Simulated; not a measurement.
**ZrOs: one atom moved over a plane**

This session takes ZrOs and sets out to map the energy of atom 2 (Os) over a plane.

Method: DFT PBE, scalar-relativistic, plane waves, PAW.

## Step 1: The starting structure

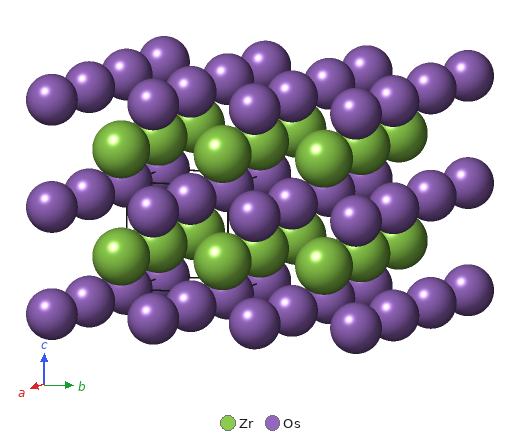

The starting structure, seen slightly off an axis (zirconium green, osmium purple). 3×3×2 cells are drawn. Atoms on the faces are drawn again on the opposite ones.

Structure file:

```cif
data_structure
_symmetry_space_group_name_H-M 'Pm-3m'
_symmetry_Int_Tables_number 221
_cell_length_a 3.2630
_cell_length_b 3.2630
_cell_length_c 3.2630
_cell_angle_alpha 90.000
_cell_angle_beta 90.000
_cell_angle_gamma 90.000
_cell_volume 34.74
loop_
_atom_site_label
_atom_site_type_symbol
_atom_site_symmetry_multiplicity
_atom_site_Wyckoff_symbol
_atom_site_fract_x
_atom_site_fract_y
_atom_site_fract_z
_atom_site_occupancy
Zr1 Zr 1 b 0.50000 0.50000 0.50000 1
Os1 Os 1 a 0.00000 0.00000 0.00000 1
```

Source of the structure: the Crystallography Open Database.

## Step 2: Quick check of gap, pressure and forces

input.yaml

```yaml
crystal:
  lattice:
    - [3.263, 0.0, 0.0]
    - [0.0, 3.263, 0.0]
    - [0.0, 0.0, 3.263]
  atoms:
    - { symbol: Zr, position: [0.5, 0.5, 0.5] }
    - { symbol: Os, position: [0.0, 0.0, 0.0] }
basis:
  ecutwfc: 420
kpoints:
  mp_grid: { grid: [6, 6, 6] }
hamiltonian:
  xc: pbe
scf:
  occupations: { method: gaussian, width: 0.1 }
output:
  forces: true
  stress: true
  eigenvalues: true
```

What it wrote:

```text
Warning: RAYON_NUM_THREADS=1 ignored (pool sized by the plan → 1); use --threads N
Engine: dft, x86_64-unknown-linux-gnu
Pseudopotentials: kind: paw
Pseudopotential: Zr, paw, valence charge 12, recommended cutoff 420 eV (normal), Zr.paw
Pseudopotential: Os, paw, valence charge 16, recommended cutoff 420 eV (normal), Os.paw
Functional definition: PBE
  parameter kappa = 0.804
  parameter beta = 0.06672455060314922
  exchange = pbe_x(kappa = kappa, mu = beta*pi^2/3)
  correlation = pbe_c(beta = beta)
Crystal: 2 atoms, lattice volume = 34.742 Å³
Basis set: ecut = 420 eV, 691 PW (Γ), exchange–correlation on 48×48×48 points (8 copies of the dense FFT grid, shifted against one another)
Bands: 18, of which v1, the nominal top of the filled ones, is band 14 counted from 1 (13 counted from 0)
Symmetry: 48 space group operations
Space group: Pm-3m (ITA 221), of the structure as read, at distance tolerance 3.3e-5 Å
k-points: 20 of 216
Non-local potential: Zr, projectors of the file, l = 0: 3, l = 1: 2, l = 2: 2, l = 3: 2
Non-local potential: Os, projectors of the file, l = 0: 3, l = 1: 2, l = 2: 2, l = 3: 1
PAW form: soft (Blöchl's): semilocal exchange-correlation on the pseudo side does not see the compensation charge
PAW one-centre angular grid: Zr, 590 points (default); XC on 64 Gauss nodes
PAW one-centre angular grid: Os, 590 points (default); XC on 64 Gauss nodes
Initial density: superposition of atomic densities (neutral atoms: chi_scale 0, normalization atom), corrected by the library's trained network
Initial wavefunctions: pseudopotential atomic-orbital guess
Functional: x = pbe(κ = 0.804, μ = 0.2195149727645171), c = pbe(β = 0.06672455060314922)
SCF iter   1: F=—  HF=-15569.398766 eV  |F-HF|=—  |Δ(HF+E_count)|=         —  Δρ=3.79e-3  dr2=8.01e-3  ethr=1.77e-3  ⟨swp⟩=4.0  Hψ=1440  notcnv=0
preconditioner: auto → none  [insulator: Δε(μ)=0.199 eV  Ē_g=5.212 eV  σ=0.100 eV  W_gap=0.59  n_scr=6 (ndim 8)  ℏωp=21.8 eV  f_vac=0.000  D(μ)=1.21/eV (n_scr^D=6)  ε∞_Penn≈18.5]
SCF iter   2: F=—  HF=-15569.398416 eV  |F-HF|=—  |Δ(HF+E_count)|=   3.50e-4  Δρ=1.52e-3  dr2=9.91e-4  ethr=2.86e-5  ⟨swp⟩=1.1  Hψ=522  notcnv=0
SCF iter   3: F=—  HF=-15569.398347 eV  |F-HF|=—  |Δ(HF+E_count)|=   6.90e-5  Δρ=2.17e-4  dr2=6.14e-6  ethr=3.54e-6  ⟨swp⟩=2.0  Hψ=428  notcnv=0
SCF iter   4: F=—  HF=-15569.398345 eV  |F-HF|=—  |Δ(HF+E_count)|=   1.49e-6  Δρ=3.19e-5  dr2=2.99e-7  ethr=2.19e-8  ⟨swp⟩=2.3  Hψ=552  notcnv=0
iter 5 did not close the SCF: its close was put off for the readings that it lacked (scf_convergence_deferred on its scf_iter line)
SCF iter   5: F=-15569.398345 eV  HF=-15569.398345 eV  |F-HF|=4.91e-10  |Δ(HF+E_count)|=   6.14e-8  Δρ=4.12e-6  dr2=2.41e-9  ethr=1.07e-9  ⟨swp⟩=2.1  Hψ=594  notcnv=0
SCF iter   6: F=-15569.398345 eV  HF=-15569.398345 eV  |F-HF|=2.18e-11  |Δ(HF+E_count)|=   1.05e-9  Δρ=6.47e-7  dr2=4.66e-11  ethr=8.62e-12  ⟨swp⟩=1.2  Hψ=1060  notcnv=0
SCF 1 converged in 6 iterations: F = -15569.398345 eV  dr2 = 4.66e-11
SCF converged after 6 iterations
Free energy (F): -15569.398345 eV
Harris-Foulkes:  -15569.398345 eV  (|F-HF|=2.18e-11)
Internal energy: -15569.392267 eV  (E = F + TS)
E sigma→0 (E₀):  -15569.395306 eV
Entropy (-TS):   -0.006078 eV (-3.039 meV/atom)
Fermi energy:    20.058284 eV
--- Per-component energies (eV) ---
  E_band       = -183.129131
  E_kinetic    = 898.849590
  E_local      = -1539.638085  (includes V_loc(G=0)·N_el)
  E_nonlocal   = 76.738653
  E_hartree    = 573.716228
  E_xc         = -429.835510
  E_vxc        = -476.859421  (∫ρ·V_xc dr)
  E_paw        = -11965.541345  (= ΣΔE_a)
  E_vpaw       = -289.652152  (= ΣTr[D̂ρ^β])
  E_aug_tail   = -0.000049  (compensation charges beyond the density's cutoff)
  E_ewald      = -3183.681749
  E_smearing   = -0.006078  (= −TS)
  E_closure    = 0.000000  (closes the sum)
  Σ components = -15569.398345   (vs F -15569.398345, Δ=0.00e0)
--- Forces (eV/Å), atoms counted from 1 ---
  atom   1  Zr     0.00000000    -0.00000000     0.00000000
  atom   2  Os    -0.00000000     0.00000000    -0.00000000
  max |Σ_I F_I| component: 3.64e-29 eV/Å
--- Stress (GPa, compression-positive) ---
        4.064886      -0.000000       0.000000
        0.000000       4.064886      -0.000000
       -0.000000       0.000000       4.064886
  P = ⅓ Tr σ = 4.0649 GPa (40.649 kbar)
--- Band table (eV; the first three rows and the last of 20) ---
  k-point 0: bands = ["-66.1150", "-28.8200", "-25.5300", "-25.5300", "-25.5300", "-6.6843", "-6.6843", "-6.6843", "11.9019", "14.6715", "14.6715", "18.2478", "18.2478", "18.2478", "22.0238", "22.0238", "25.0778", "25.0778"]
  k-point 1: bands = ["-66.1145", "-28.8158", "-25.5414", "-25.5278", "-25.5278", "-6.8209", "-6.6809", "-6.6809", "12.4968", "14.9497", "15.1304", "18.1852", "18.1852", "18.4280", "21.2877", "22.2465", "23.3813", "23.3813"]
  k-point 2: bands = ["-66.1133", "-28.8076", "-25.5639", "-25.5234", "-25.5234", "-7.0842", "-6.6739", "-6.6739", "14.0063", "15.7035", "16.0593", "18.1296", "18.1296", "18.8579", "19.7519", "21.5758", "21.5758", "21.8739"]
  k-point 19: bands = ["-66.1083", "-28.6997", "-25.5937", "-25.5937", "-25.5937", "-7.0869", "-7.0869", "-7.0869", "16.9475", "16.9475", "16.9475", "17.7451", "17.7451", "17.7451", "20.4323", "20.4323", "23.7806", "25.1690"]
```

Wall time 0.4 s (1 thread of an x86-64 CPU, shared host); peak memory 0.35 GiB.

The cell is taken as given, not relaxed at this level.

## Step 3: Zero of the scan

input.yaml: that of step 2 with these lines changed.

```diff
@@ -11,3 +11,3 @@
 kpoints:
-  mp_grid: { grid: [6, 6, 6] }
+  mp_grid: { grid: [14, 14, 14] }
 hamiltonian:
@@ -15,3 +15,3 @@
 scf:
-  occupations: { method: gaussian, width: 0.1 }
+  occupations: { method: gaussian, width: 0.15 }
 output:
```

What it wrote:

```text
Warning: RAYON_NUM_THREADS=1 ignored (pool sized by the plan → 1); use --threads N
Engine: dft, x86_64-unknown-linux-gnu
Pseudopotentials: kind: paw
Pseudopotential: Zr, paw, valence charge 12, recommended cutoff 420 eV (normal), Zr.paw
Pseudopotential: Os, paw, valence charge 16, recommended cutoff 420 eV (normal), Os.paw
Functional definition: PBE
  parameter kappa = 0.804
  parameter beta = 0.06672455060314922
  exchange = pbe_x(kappa = kappa, mu = beta*pi^2/3)
  correlation = pbe_c(beta = beta)
Crystal: 2 atoms, lattice volume = 34.742 Å³
Basis set: ecut = 420 eV, 691 PW (Γ), exchange–correlation on 48×48×48 points (8 copies of the dense FFT grid, shifted against one another)
Bands: 18, of which v1, the nominal top of the filled ones, is band 14 counted from 1 (13 counted from 0)
Symmetry: 48 space group operations
Space group: Pm-3m (ITA 221), of the structure as read, at distance tolerance 3.3e-5 Å
k-points: 120 of 2744
Non-local potential: Zr, projectors of the file, l = 0: 3, l = 1: 2, l = 2: 2, l = 3: 2
Non-local potential: Os, projectors of the file, l = 0: 3, l = 1: 2, l = 2: 2, l = 3: 1
PAW form: soft (Blöchl's): semilocal exchange-correlation on the pseudo side does not see the compensation charge
PAW one-centre angular grid: Zr, 590 points (default); XC on 64 Gauss nodes
PAW one-centre angular grid: Os, 590 points (default); XC on 64 Gauss nodes
Initial density: superposition of atomic densities (neutral atoms: chi_scale 0, normalization atom), corrected by the library's trained network
Initial wavefunctions: pseudopotential atomic-orbital guess
Functional: x = pbe(κ = 0.804, μ = 0.2195149727645171), c = pbe(β = 0.06672455060314922)
SCF iter   1: F=—  HF=-15569.468679 eV  |F-HF|=—  |Δ(HF+E_count)|=         —  Δρ=3.29e-3  dr2=4.36e-3  ethr=1.77e-3  ⟨swp⟩=4.1  Hψ=8627  notcnv=0
preconditioner: auto → none  [metal: Δε(μ)=0.069 eV  Ē_g=5.220 eV  σ=0.150 eV  W_gap=0.25  n_scr=6 (ndim 8)  ℏωp=21.8 eV  f_vac=0.000  D(μ)=0.31/eV (n_scr^D=0)  sad-step TF]
SCF iter   2: F=—  HF=-15569.469069 eV  |F-HF|=—  |Δ(HF+E_count)|=   3.90e-4  Δρ=2.08e-3  dr2=2.15e-3  ethr=1.56e-5  ⟨swp⟩=1.8  Hψ=3383  notcnv=0
SCF iter   3: F=—  HF=-15569.468820 eV  |F-HF|=—  |Δ(HF+E_count)|=   2.49e-4  Δρ=2.29e-4  dr2=1.96e-5  ethr=7.68e-6  ⟨swp⟩=2.0  Hψ=2348  notcnv=0
SCF iter   4: F=—  HF=-15569.468815 eV  |F-HF|=—  |Δ(HF+E_count)|=   5.28e-6  Δρ=5.68e-5  dr2=7.24e-7  ethr=7.01e-8  ⟨swp⟩=2.0  Hψ=2744  notcnv=0
iter 5 did not close the SCF: its close was put off for the readings that it lacked (scf_convergence_deferred on its scf_iter line)
SCF iter   5: F=-15569.468815 eV  HF=-15569.468815 eV  |F-HF|=3.70e-9  |Δ(HF+E_count)|=   4.79e-8  Δρ=6.03e-6  dr2=4.42e-9  ethr=2.58e-9  ⟨swp⟩=2.3  Hψ=3483  notcnv=0
SCF iter   6: F=-15569.468815 eV  HF=-15569.468815 eV  |F-HF|=1.82e-11  |Δ(HF+E_count)|=   3.80e-9  Δρ=6.24e-7  dr2=8.76e-11  ethr=1.58e-11  ⟨swp⟩=2.0  Hψ=6648  notcnv=0
SCF 1 converged in 6 iterations: F = -15569.468815 eV  dr2 = 8.76e-11
SCF converged after 6 iterations
Free energy (F): -15569.468815 eV
Harris-Foulkes:  -15569.468815 eV  (|F-HF|=1.82e-11)
Internal energy: -15569.465183 eV  (E = F + TS)
E sigma→0 (E₀):  -15569.466999 eV
Entropy (-TS):   -0.003631 eV (-1.816 meV/atom)
Fermi energy:    19.844886 eV
--- Per-component energies (eV) ---
  E_band       = -182.497240
  E_kinetic    = 898.990339
  E_local      = -1540.631725  (includes V_loc(G=0)·N_el)
  E_nonlocal   = 76.852564
  E_hartree    = 574.456867
  E_xc         = -429.872308
  E_vxc        = -476.911656  (∫ρ·V_xc dr)
  E_paw        = -11965.579123  (= ΣΔE_a)
  E_vpaw       = -289.710377  (= ΣTr[D̂ρ^β])
  E_aug_tail   = -0.000049  (compensation charges beyond the density's cutoff)
  E_ewald      = -3183.681749
  E_smearing   = -0.003631  (= −TS)
  E_closure    = 0.000000  (closes the sum)
  Σ components = -15569.468815   (vs F -15569.468815, Δ=0.00e0)
--- Forces (eV/Å), atoms counted from 1 ---
  atom   1  Zr     0.00000000    -0.00000000     0.00000000
  atom   2  Os    -0.00000000    -0.00000000    -0.00000000
  max |Σ_I F_I| component: 2.16e-29 eV/Å
--- Stress (GPa, compression-positive) ---
        3.821957       0.000000       0.000000
        0.000000       3.821957       0.000000
        0.000000       0.000000       3.821957
  P = ⅓ Tr σ = 3.8220 GPa (38.220 kbar)
--- Band table (eV; the first three rows and the last of 120) ---
  k-point 0: bands = ["-66.0190", "-28.8667", "-25.4406", "-25.4406", "-25.4406", "-6.7286", "-6.7286", "-6.7286", "11.9100", "14.6965", "14.6965", "18.2907", "18.2907", "18.2907", "22.0293", "22.0293", "25.0638", "25.0638"]
  k-point 1: bands = ["-66.0189", "-28.8658", "-25.4430", "-25.4401", "-25.4401", "-6.7558", "-6.7279", "-6.7279", "12.0225", "14.7486", "14.7863", "18.2769", "18.2769", "18.3255", "21.8815", "22.0793", "24.5824", "24.5824"]
  k-point 2: bands = ["-66.0186", "-28.8634", "-25.4495", "-25.4389", "-25.4389", "-6.8314", "-6.7260", "-6.7260", "12.3513", "14.9033", "15.0411", "18.2423", "18.2423", "18.4266", "21.4713", "22.2075", "23.6787", "23.6787"]
  k-point 119: bands = ["-66.0122", "-28.7467", "-25.5046", "-25.5046", "-25.5046", "-7.1303", "-7.1303", "-7.1303", "16.9885", "16.9885", "16.9885", "17.7365", "17.7365", "17.7365", "20.5047", "20.5047", "23.8097", "25.1293"]
```

Run time: 1.2 s. Hardware: 1 thread of an x86-64 CPU, shared host; peak memory 0.42 GiB.

Reference values: F = -15569.4688 eV; pressure 3.82 GPa; largest force 0.000 eV/Å; gap on the mesh none (metal).

## Step 4: Setting up one atom moved over a plane

Atom 2 (Os) is moved by p along (1.000, 0.000, 0.000) and q along (0.000, 0.000, 1.000) (Å), all else fixed; its images in the other cells move with it. Points alike by symmetry are run once.

## Step 5: At p = -0.300, q = -0.300

input.yaml: that of step 3 with these lines changed.

```diff
@@ -7,3 +7,3 @@
     - { symbol: Zr, position: [0.5, 0.5, 0.5] }
-    - { symbol: Os, position: [0.0, 0.0, 0.0] }
+    - { symbol: Os, position: [-0.0919399326, 0.0, -0.0919399326] }
 basis:
```

What it wrote:

```text
Warning: RAYON_NUM_THREADS=1 ignored (pool sized by the plan → 1); use --threads N
Engine: dft, x86_64-unknown-linux-gnu
Pseudopotentials: kind: paw
Pseudopotential: Zr, paw, valence charge 12, recommended cutoff 420 eV (normal), Zr.paw
Pseudopotential: Os, paw, valence charge 16, recommended cutoff 420 eV (normal), Os.paw
Functional definition: PBE
  parameter kappa = 0.804
  parameter beta = 0.06672455060314922
  exchange = pbe_x(kappa = kappa, mu = beta*pi^2/3)
  correlation = pbe_c(beta = beta)
Crystal: 2 atoms, lattice volume = 34.742 Å³
Basis set: ecut = 420 eV, 691 PW (Γ), exchange–correlation on 48×48×48 points (8 copies of the dense FFT grid, shifted against one another)
Bands: 18, of which v1, the nominal top of the filled ones, is band 14 counted from 1 (13 counted from 0)
Symmetry: 4 space group operations
Space group: Amm2 (ITA 38), of the structure as read, at distance tolerance 3.3e-5 Å
k-points: 456 of 2744 (time reversal used)
Non-local potential: Zr, projectors of the file, l = 0: 3, l = 1: 2, l = 2: 2, l = 3: 2
Non-local potential: Os, projectors of the file, l = 0: 3, l = 1: 2, l = 2: 2, l = 3: 1
PAW form: soft (Blöchl's): semilocal exchange-correlation on the pseudo side does not see the compensation charge
PAW one-centre angular grid: Zr, 590 points (default); XC on 64 Gauss nodes
PAW one-centre angular grid: Os, 590 points (default); XC on 64 Gauss nodes
Initial density: superposition of atomic densities (neutral atoms: chi_scale 0, normalization atom), corrected by the library's trained network
Initial wavefunctions: pseudopotential atomic-orbital guess
Functional: x = pbe(κ = 0.804, μ = 0.2195149727645171), c = pbe(β = 0.06672455060314922)
SCF iter   1: F=—  HF=-15568.733665 eV  |F-HF|=—  |Δ(HF+E_count)|=         —  Δρ=4.18e-3  dr2=5.21e-3  ethr=1.77e-3  ⟨swp⟩=4.0  Hψ=33199  notcnv=0
preconditioner: auto → none  [metal: Δε(μ)=0.020 eV  Ē_g=5.390 eV  σ=0.150 eV  W_gap=0.08  n_scr=6 (ndim 8)  ℏωp=21.8 eV  f_vac=0.000  D(μ)=0.50/eV (n_scr^D=0)  sad-step TF]
SCF iter   2: F=—  HF=-15568.734356 eV  |F-HF|=—  |Δ(HF+E_count)|=   6.91e-4  Δρ=2.71e-3  dr2=3.00e-3  ethr=1.86e-5  ⟨swp⟩=2.1  Hψ=13376  notcnv=0
SCF iter   3: F=—  HF=-15568.734030 eV  |F-HF|=—  |Δ(HF+E_count)|=   3.26e-4  Δρ=6.50e-4  dr2=2.51e-4  ethr=1.07e-5  ⟨swp⟩=2.0  Hψ=10712  notcnv=0
SCF iter   4: F=—  HF=-15568.733964 eV  |F-HF|=—  |Δ(HF+E_count)|=   6.63e-5  Δρ=2.17e-4  dr2=1.69e-5  ethr=8.96e-7  ⟨swp⟩=2.1  Hψ=12830  notcnv=0
SCF iter   5: F=—  HF=-15568.733951 eV  |F-HF|=—  |Δ(HF+E_count)|=   1.30e-5  Δρ=6.56e-5  dr2=1.42e-6  ethr=6.03e-8  ⟨swp⟩=2.2  Hψ=11158  notcnv=0
SCF iter   6: F=-15568.733951 eV  HF=-15568.733951 eV  |F-HF|=1.98e-8  |Δ(HF+E_count)|=   1.93e-7  Δρ=1.19e-5  dr2=4.33e-8  ethr=3.57e-10  ⟨swp⟩=3.0  Hψ=31850  notcnv=0
the search or the solves at the SCF's close seem to have found levels that the self-consistency loop had missed (the run counts 1). By its estimate they hold under 1e-12 electrons; where the run keeps them, the occupations were computed again with them
SCF 1 converged in 6 iterations: F = -15568.733951 eV  dr2 = 4.33e-8
SCF converged after 6 iterations
Free energy (F): -15568.733951 eV
Harris-Foulkes:  -15568.733951 eV  (|F-HF|=1.98e-8)
Internal energy: -15568.728311 eV  (E = F + TS)
E sigma→0 (E₀):  -15568.731131 eV
Entropy (-TS):   -0.005640 eV (-2.820 meV/atom)
Fermi energy:    20.029485 eV
--- Per-component energies (eV) ---
  E_band       = -182.598908
  E_kinetic    = 903.475902
  E_local      = -1604.393666  (includes V_loc(G=0)·N_el)
  E_nonlocal   = 78.196744
  E_hartree    = 604.521443
  E_xc         = -430.859078
  E_vxc        = -478.243080  (∫ρ·V_xc dr)
  E_paw        = -11966.332662  (= ΣΔE_a)
  E_vpaw       = -290.672434  (= ΣTr[D̂ρ^β])
  E_aug_tail   = -0.000047  (compensation charges beyond the density's cutoff)
  E_ewald      = -3153.336946
  E_smearing   = -0.005640  (= −TS)
  E_closure    = 0.000000  (closes the sum)
  Σ components = -15568.733951   (vs F -15568.733951, Δ=0.00e0)
--- Forces (eV/Å), atoms counted from 1 ---
  atom   1  Zr    -2.62083278     0.00000000    -2.62083278
  atom   2  Os     2.62095005     0.00000000     2.62095005
  max |Σ_I F_I| component: 1.17e-4 eV/Å
--- Stress (GPa, compression-positive) ---
       14.536175       0.000000       7.236210
        0.000000      21.136172       0.000000
        7.236210       0.000000      14.536175
  P = ⅓ Tr σ = 16.7362 GPa (167.362 kbar)
--- Band table (eV; the first three rows and the last of 456) ---
  k-point 0: bands = ["-65.9747", "-28.7742", "-25.4567", "-25.4496", "-25.3973", "-6.6911", "-6.6582", "-6.6484", "12.0180", "14.4672", "14.8998", "17.7402", "18.5411", "18.5484", "20.9240", "22.0618", "24.0870", "24.3034"]
  k-point 1: bands = ["-65.9746", "-28.7734", "-25.4562", "-25.4507", "-25.3982", "-6.7094", "-6.6653", "-6.6481", "12.1300", "14.5176", "14.9712", "17.7398", "18.5154", "18.5423", "20.9158", "21.9171", "23.9218", "24.2535"]
  k-point 2: bands = ["-65.9742", "-28.7713", "-25.4548", "-25.4534", "-25.4007", "-6.7798", "-6.6656", "-6.6472", "12.4570", "14.6485", "15.1887", "17.7377", "18.4372", "18.5289", "20.8146", "21.6720", "23.4375", "24.0235"]
  k-point 455: bands = ["-65.9676", "-28.6430", "-25.5449", "-25.5157", "-25.4635", "-7.0851", "-7.0538", "-7.0373", "16.7739", "16.8632", "16.9272", "17.7256", "18.2488", "18.3060", "20.3489", "20.4026", "23.6313", "25.0565"]
```

Wall time 8.6 s (1 thread of an x86-64 CPU, shared host); peak memory 0.63 GiB.

(Continued in part 2 of 2.)
